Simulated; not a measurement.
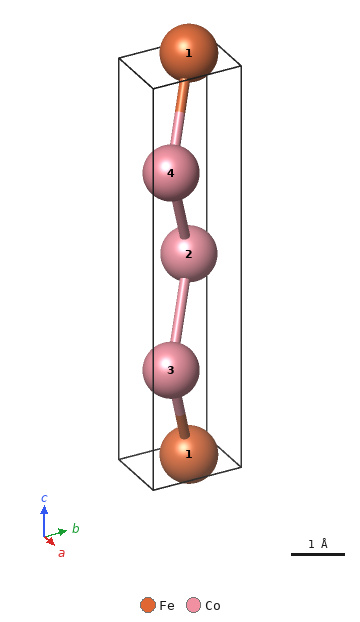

Figure 1. The starting structure (ball-and-stick view of the cell of the calculation, seen slightly off an axis; atoms are numbered from 1 in the order of the input).

# Geometry relaxation of FeCo$_{3}$ (part 1 of 3)

The run: geometry relaxation of FeCo$_{3}$ (4 atoms in the cell). Method and program: DFT PBE, scalar-relativistic, plane waves, PAW, spin-polarised.

The structure was made by a generator, so it may or may not be a known phase. Figures and captions count atoms from 1; the log counts them from 0 in places.

The input:
```yaml
crystal:
  lattice:
    - [2.4198284853, 0.0, 0.0]
    - [-1.2099142427, 2.0956329411, 0.0]
    - [0.0, 0.0, 7.9588250739]
  atoms:
    - { symbol: Fe, position: [0.3333333333, 0.6666666667, 0.0], spin: 2.67 }
    - { symbol: Co, position: [0.3333333333, 0.6666666667, 0.5], spin: 1.84 }
    - { symbol: Co, position: [0.6666666667, 0.3333333333, 0.2543503695], spin: 1.86 }
    - { symbol: Co, position: [0.6666666667, 0.3333333333, 0.7456496305], spin: 1.86 }
basis:
  ecutwfc: 420
kpoints:
  mp_grid: { grid: [24, 24, 6] }
hamiltonian:
  xc: pbe
scf:
  occupations: { method: gaussian, width: 0.1 }
output:
  forces: true
  stress: true
  eigenvalues: true
  populations: true
  write_density: true
  write_potential: true
  elf: true
  volumetric_format: npy
magnetization:
  spin_polarized: true
relax:
  adjacent_minimum: "off"
  f_tol: 0.01
  max_steps: 30
  cell: { stress_tol: 0.1, fix: [volume] }
```

Machine: 4 threads of Intel Xeon @ 2.70GHz, 189 GiB of memory available, shared host.

Command:
```bash
dft run input.yaml --threads 4 --pin off --max-ram 8192MiB --backend cpu --events-out ev --progress --plain --runs-dir out
```

Log:
```
Engine: dft, x86_64-unknown-linux-gnu
Pseudopotentials: kind: paw
Pseudopotential: Fe, paw, valence charge 16, recommended cutoff 420 eV (normal), Fe.paw
Pseudopotential: Co, paw, valence charge 17, recommended cutoff 420 eV (normal), Co.paw
Functional definition: PBE
  parameter kappa = 0.804
  parameter beta = 0.06672455060314922
  exchange = pbe_x(kappa = kappa, mu = beta*pi^2/3)
  correlation = pbe_c(beta = beta)
Crystal: 4 atoms, lattice volume = 40.360 Å³
Basis set: ecut = 420 eV, 741 PW (Γ), exchange–correlation on 36×36×108 points (8 copies of the dense FFT grid, shifted against one another)
Bands: 46, of which v1, the nominal top of the filled ones, is band 34 counted from 1 (33 counted from 0)
Symmetry: 12 space group operations
Space group: P-6m2 (ITA 187), of the structure as read, at distance tolerance 3.4e-5 Å
Magnetic group: BNS 187.209 (UNI 1439), of the structure as read, at distance tolerance 3.4e-5 Å
k-points: 244 of 3456 (time reversal used)
Non-local potential: Fe, projectors of the file, l = 0: 3, l = 1: 2, l = 2: 3, l = 3: 1
Non-local potential: Co, projectors of the file, l = 0: 3, l = 1: 2, l = 2: 3, l = 3: 1
PAW form: soft (Blöchl's): semilocal exchange-correlation on the pseudo side does not see the compensation charge
PAW one-centre angular grid: Fe, 590 points (default); XC on 64 Gauss nodes
PAW one-centre angular grid: Co, 590 points (default); XC on 64 Gauss nodes
Initial density: superposition of atomic densities (chi_scale 0.1, normalization cell)
Starting moments: Σ|m| = 8.23 μB on 4 of 4 sites
Initial wavefunctions: pseudopotential atomic-orbital guess
Functional: x = pbe(κ = 0.804, μ = 0.2195149727645171), c = pbe(β = 0.06672455060314922)
SCF iter   1: F=—  HF=-19857.172407 eV  |F-HF|=—  |Δ(HF+E_count)|=         —  Δρ=9.71e-2 (↑6.64e-2 ↓9.71e-2)  dr2=6.06e0  dr2_m=2.51e-1  M=7.206 μB ∫|m|=7.445 μB  β_m=0.30  ethr=3.10e-3  ⟨swp⟩=5.6  Hψ=72834  notcnv=0  defer=405
Mixer restart at iter 1: flushing history
preconditioner: auto → none  [metal: Δε(μ)=0.004 eV  Ē_g=9.723 eV  σ=0.100 eV  W_gap=0.02  n_scr=6 (ndim 8)  ℏωp=34.6 eV  f_vac=0.000  D(μ)=4.67/eV (n_scr^D=64)  sad-step TF]
SCF iter   2: F=—  HF=-19855.337140 eV  |F-HF|=—  |Δ(HF+E_count)|=    1.84e0  Δρ=3.83e-2 (↑1.88e-2 ↓3.83e-2)  dr2=5.14e-1  dr2_m=1.83e-1  M=7.268 μB ∫|m|=7.569 μB  β_m=0.36  ethr=3.10e-3  ⟨swp⟩=2.6  Hψ=39657  notcnv=0  defer=2209
SCF iter   3: F=—  HF=-19856.683638 eV  |F-HF|=—  |Δ(HF+E_count)|=    1.35e0  Δρ=1.94e-2 (↑1.94e-2 ↓9.68e-3)  dr2=4.23e-2  dr2_m=5.79e-2  M=7.186 μB ∫|m|=7.558 μB  β_m=0.52  ethr=7.67e-4  ⟨swp⟩=2.1  Hψ=29784  notcnv=0  defer=2212
SCF iter   4: F=—  HF=-19858.046440 eV  |F-HF|=—  |Δ(HF+E_count)|=         —  Δρ=2.91e-2 (↑2.80e-2 ↓2.91e-2)  dr2=4.02e-1  dr2_m=1.71e-1  M=6.648 μB ∫|m|=7.072 μB  β_m=0.52  ethr=6.32e-5  ⟨swp⟩=2.5  Hψ=42868  notcnv=0  defer=2220
Mixer restart at iter 4: flushing history
SCF iter   5: F=—  HF=-19858.489042 eV  |F-HF|=—  |Δ(HF+E_count)|=   4.43e-1  Δρ=3.99e-2 (↑2.76e-2 ↓3.99e-2)  dr2=1.56e0  dr2_m=2.68e-2  M=6.765 μB ∫|m|=7.216 μB  β_m=0.34  ethr=6.32e-5  ⟨swp⟩=2.9  Hψ=48557  notcnv=0  defer=2266  recentre
SCF iter   6: F=—  HF=-19858.324417 eV  |F-HF|=—  |Δ(HF+E_count)|=   1.65e-1  Δρ=2.47e-2 (↑2.23e-2 ↓2.47e-2)  dr2=3.64e-1  dr2_m=1.08e-1  M=6.537 μB ∫|m|=6.981 μB  β_m=0.32  ethr=6.32e-5  ⟨swp⟩=2.9  Hψ=46613  notcnv=0  defer=2280
SCF iter   7: F=—  HF=-19858.466330 eV  |F-HF|=—  |Δ(HF+E_count)|=   1.42e-1  Δρ=1.30e-2 (↑4.34e-3 ↓1.30e-2)  dr2=2.57e-1  dr2_m=1.67e-2  M=6.612 μB ∫|m|=7.076 μB  β_m=0.27  ethr=6.32e-5  ⟨swp⟩=2.1  Hψ=38024  notcnv=0  defer=2293
SCF iter   8: F=—  HF=-19858.508429 eV  |F-HF|=—  |Δ(HF+E_count)|=   4.21e-2  Δρ=9.14e-3 (↑8.18e-3 ↓9.14e-3)  dr2=1.48e-1  dr2_m=1.46e-2  M=6.442 μB ∫|m|=6.916 μB  β_m=0.22  ethr=6.32e-5  ⟨swp⟩=2.0  Hψ=34565  notcnv=0  defer=2301
SCF iter   9: F=—  HF=-19858.509724 eV  |F-HF|=—  |Δ(HF+E_count)|=   1.30e-3  Δρ=3.19e-3 (↑3.04e-3 ↓3.19e-3)  dr2=1.25e-2  dr2_m=2.52e-3  M=6.426 μB ∫|m|=6.910 μB  β_m=0.39  ethr=6.32e-5  ⟨swp⟩=1.8  Hψ=27968  notcnv=0  defer=2299
SCF iter  10: F=—  HF=-19858.507665 eV  |F-HF|=—  |Δ(HF+E_count)|=   2.06e-3  Δρ=1.06e-3 (↑1.06e-3 ↓7.06e-4)  dr2=9.45e-4  dr2_m=2.52e-4  M=6.419 μB ∫|m|=6.902 μB  β_m=0.43  ethr=1.87e-5  ⟨swp⟩=1.0  Hψ=22828  notcnv=0  defer=2295
SCF iter  11: F=—  HF=-19858.509168 eV  |F-HF|=—  |Δ(HF+E_count)|=   1.50e-3  Δρ=1.40e-3 (↑1.40e-3 ↓6.12e-4)  dr2=3.57e-4  dr2_m=2.91e-4  M=6.411 μB ∫|m|=6.891 μB  β_m=0.61  ethr=1.41e-6  ⟨swp⟩=2.1  Hψ=29304  notcnv=0  defer=2295
SCF iter  12: F=—  HF=-19858.509505 eV  |F-HF|=—  |Δ(HF+E_count)|=   3.36e-4  Δρ=5.05e-4 (↑4.85e-4 ↓5.05e-4)  dr2=2.69e-4  dr2_m=8.03e-6  M=6.411 μB ∫|m|=6.889 μB  β_m=0.80  ethr=5.33e-7  ⟨swp⟩=1.5  Hψ=25457  notcnv=0  defer=2295
SCF iter  13: F=—  HF=-19858.509782 eV  |F-HF|=—  |Δ(HF+E_count)|=   2.77e-4  Δρ=9.60e-5 (↑9.60e-5 ↓8.05e-5)  dr2=1.02e-5  dr2_m=5.22e-7  M=6.414 μB ∫|m|=6.890 μB  β_m=0.83  ethr=4.02e-7  ⟨swp⟩=2.0  Hψ=29948  notcnv=0  defer=2295
SCF iter  14: F=—  HF=-19858.509785 eV  |F-HF|=—  |Δ(HF+E_count)|=   3.23e-6  Δρ=2.55e-5 (↑2.40e-5 ↓2.55e-5)  dr2=4.23e-7  dr2_m=6.88e-8  M=6.414 μB ∫|m|=6.890 μB  β_m=0.70  ethr=1.52e-8  ⟨swp⟩=2.1  Hψ=37506  notcnv=0  defer=2295
SCF iter  15: F=—  HF=-19863.135925 eV  |F-HF|=—  |Δ(HF+E_count)|=         —  Δρ=3.58e-1 (↑3.58e-1 ↓3.47e-1)  dr2=5.34e-2  dr2_m=4.59e1  M=-1.121 μB ∫|m|=3.756 μB  β_m=1.00  ethr=6.32e-10  ⟨swp⟩=2.3  Hψ=32352  notcnv=0  defer=2295
Mixer restart at iter 15: flushing history
SCF iter  16: F=—  HF=-19858.582234 eV  |F-HF|=—  |Δ(HF+E_count)|=    4.55e0  Δρ=6.99e-2 (↑3.62e-2 ↓6.99e-2)  dr2=5.76e-1  dr2_m=9.47e-1  M=-1.699 μB ∫|m|=4.694 μB  β_m=0.70  ethr=7.46e-5  ⟨swp⟩=3.4  Hψ=51887  notcnv=0  defer=2303
SCF iter  17: F=—  HF=-19859.097416 eV  |F-HF|=—  |Δ(HF+E_count)|=   5.15e-1  Δρ=9.66e-2 (↑9.66e-2 ↓2.01e-2)  dr2=8.99e0  dr2_m=6.17e-1  M=-2.071 μB ∫|m|=4.510 μB  β_m=0.36  ethr=7.46e-5  ⟨swp⟩=3.2  Hψ=56562  notcnv=0  defer=2634  recentre
SCF iter  18: F=—  HF=-19858.944589 eV  |F-HF|=—  |Δ(HF+E_count)|=   1.53e-1  Δρ=9.78e-2 (↑9.78e-2 ↓2.29e-2)  dr2=1.55e1  dr2_m=5.83e-1  M=-1.084 μB ∫|m|=4.468 μB  β_m=0.33  ethr=7.46e-5  ⟨swp⟩=3.3  Hψ=58093  notcnv=0  defer=2623
SCF iter  19: F=—  HF=-19858.513618 eV  |F-HF|=—  |Δ(HF+E_count)|=   4.31e-1  Δρ=5.72e-2 (↑3.91e-2 ↓5.72e-2)  dr2=7.70e-1  dr2_m=7.96e-1  M=-2.344 μB ∫|m|=4.996 μB  β_m=0.06  ethr=7.46e-5  ⟨swp⟩=2.7  Hψ=46799  notcnv=0  defer=2661
SCF iter  20: F=—  HF=-19858.469702 eV  |F-HF|=—  |Δ(HF+E_count)|=   4.39e-2  Δρ=4.07e-2 (↑4.07e-2 ↓3.92e-2)  dr2=2.20e-2  dr2_m=5.87e-1  M=-2.465 μB ∫|m|=5.037 μB  β_m=0.22  ethr=7.46e-5  ⟨swp⟩=2.1  Hψ=36750  notcnv=0  defer=2669
SCF iter  21: F=—  HF=-19858.477179 eV  |F-HF|=—  |Δ(HF+E_count)|=   7.48e-3  Δρ=3.45e-2 (↑3.45e-2 ↓2.64e-2)  dr2=2.00e-1  dr2_m=3.29e-1  M=-2.823 μB ∫|m|=5.269 μB  β_m=0.36  ethr=3.29e-5  ⟨swp⟩=2.0  Hψ=36244  notcnv=0  defer=2646
SCF iter  22: F=—  HF=-19858.470538 eV  |F-HF|=—  |Δ(HF+E_count)|=   6.64e-3  Δρ=3.22e-2 (↑3.22e-2 ↓3.13e-2)  dr2=6.19e-3  dr2_m=3.71e-1  M=-2.804 μB ∫|m|=5.214 μB  β_m=0.68  ethr=3.29e-5  ⟨swp⟩=2.0  Hψ=30049  notcnv=0  defer=2617
SCF iter  23: F=—  HF=-19858.463365 eV  |F-HF|=—  |Δ(HF+E_count)|=   7.17e-3  Δρ=2.60e-2 (↑2.60e-2 ↓2.50e-2)  dr2=1.59e-3  dr2_m=2.40e-1  M=-2.965 μB ∫|m|=5.221 μB  β_m=0.62  ethr=9.24e-6  ⟨swp⟩=2.1  Hψ=32315  notcnv=0  defer=2613
SCF iter  24: F=—  HF=-19858.457247 eV  |F-HF|=—  |Δ(HF+E_count)|=   6.12e-3  Δρ=1.93e-2 (↑1.93e-2 ↓1.90e-2)  dr2=2.87e-3  dr2_m=1.35e-1  M=-3.051 μB ∫|m|=5.229 μB  β_m=0.60  ethr=2.37e-6  ⟨swp⟩=2.0  Hψ=31383  notcnv=0  defer=2608
SCF iter  25: F=—  HF=-19858.453285 eV  |F-HF|=—  |Δ(HF+E_count)|=         —  Δρ=1.19e-2 (↑1.19e-2 ↓1.11e-2)  dr2=1.16e-3  dr2_m=4.86e-2  M=-3.170 μB ∫|m|=5.244 μB  ethr=2.37e-6  ⟨swp⟩=2.0  Hψ=34860  notcnv=0  defer=2606
Mixer restart at iter 25: flushing history
SCF iter  26: F=—  HF=-19858.509785 eV  |F-HF|=—  |Δ(HF+E_count)|=         —  Δρ=4.90e-5 (↑1.01e-5 ↓4.90e-5)  dr2=1.67e-6  dr2_m=1.78e-7  M=6.414 μB ∫|m|=6.890 μB  β_m=0.81  ethr=6.32e-10  ⟨swp⟩=3.3  Hψ=58575  notcnv=0  defer=1868
SCF iter  27: F=—  HF=-19858.509789 eV  |F-HF|=—  |Δ(HF+E_count)|=   3.77e-6  Δρ=2.62e-4 (↑1.28e-4 ↓2.62e-4)  dr2=1.13e-4  dr2_m=2.46e-6  M=6.413 μB ∫|m|=6.889 μB  β_m=0.46  ethr=6.32e-10  ⟨swp⟩=2.0  Hψ=42999  notcnv=0  defer=1863  recentre
SCF iter  28: F=—  HF=-19858.509785 eV  |F-HF|=—  |Δ(HF+E_count)|=   3.72e-6  Δρ=4.59e-5 (↑2.58e-5 ↓4.59e-5)  dr2=2.59e-6  dr2_m=5.36e-8  M=6.414 μB ∫|m|=6.890 μB  β_m=0.30  ethr=6.32e-10  ⟨swp⟩=2.5  Hψ=40162  notcnv=0  defer=1863
SCF iter  29: F=—  HF=-19858.509785 eV  |F-HF|=—  |Δ(HF+E_count)|=   9.61e-8  Δρ=1.64e-5 (↑1.62e-5 ↓1.64e-5)  dr2=4.77e-7  dr2_m=3.81e-8  M=6.414 μB ∫|m|=6.890 μB  β_m=0.34  ethr=6.32e-10  ⟨swp⟩=2.1  Hψ=27596  notcnv=0  defer=1863
SCF iter  30: F=—  HF=-19858.509785 eV  |F-HF|=—  |Δ(HF+E_count)|=   7.73e-9  Δρ=1.10e-5 (↑6.78e-6 ↓1.10e-5)  dr2=5.64e-8  dr2_m=1.67e-8  M=6.414 μB ∫|m|=6.890 μB  β_m=0.39  ethr=6.32e-10  ⟨swp⟩=1.1  Hψ=22498  notcnv=0  defer=1863
SCF iter  31: F=—  HF=-19858.509785 eV  |F-HF|=—  |Δ(HF+E_count)|=  2.04e-10  Δρ=1.19e-5 (↑4.11e-6 ↓1.19e-5)  dr2=1.31e-7  dr2_m=1.03e-8  M=6.414 μB ∫|m|=6.890 μB  β_m=0.39  ethr=8.42e-11  ⟨swp⟩=1.0  Hψ=22460  notcnv=0  defer=1863
SCF iter  32: F=—  HF=-19858.509785 eV  |F-HF|=—  |Δ(HF+E_count)|=   4.19e-9  Δρ=5.44e-6 (↑2.13e-6 ↓5.44e-6)  dr2=2.68e-8  dr2_m=1.19e-9  M=6.414 μB ∫|m|=6.890 μB  β_m=0.54  ethr=8.42e-11  ⟨swp⟩=1.0  Hψ=22450  notcnv=0  defer=1863
SCF iter  33: F=-19858.509785 eV  HF=-19858.509785 eV  |F-HF|=2.25e-8  |Δ(HF+E_count)|=   1.93e-9  Δρ=5.78e-6 (↑1.57e-6 ↓5.78e-6)  dr2=2.46e-8  dr2_m=1.71e-9  M=6.414 μB ∫|m|=6.890 μB  ethr=4.00e-11  ⟨swp⟩=9.9  Hψ=138055  notcnv=0
SCF 1 converged in 33 iterations: F = -19858.509785 eV  dr2 = 2.46e-8
  greatest PAW one-centre occupation: 1.001 electrons in one spin orbital (limit 2), on the Fe atom at site 0 (counted from 0), in its partial waves of l = 1
relax step   1: F+E_penalty+E_count = -19858.50978497 eV  Δ(F+E_penalty+E_count) = +0.000e0 eV  max|allowed force component| = 1.203e-1 eV/Å  Δτ_max = 0.0000 Å  P = +21.083 GPa  Ω = 40.360 Å³  fix = [volume]  reactions: volume +21.083 GPa  (33 SCF iters, dr2 threshold 1.00e-7 eV, accepted)
Initial density: handed on by an earlier stage of this run
Starting moments: Σ|m| = 8.23 μB on 4 of 4 sites; this step starts from the density that it was given
Initial wavefunctions: those handed on with the density
iter 1 solved again at ethr=3.98e-7 eV; its pass at ethr=3.10e-3 eV (dr2=2.67e-4 eV) is discarded
```

Timing: the PBE fixed-volume relaxation behind this (4 atoms in its input) took 2.9 min on 4 threads of Intel Xeon at 2.7 GHz. The machine was shared, so the time is rough. The program was a development build.
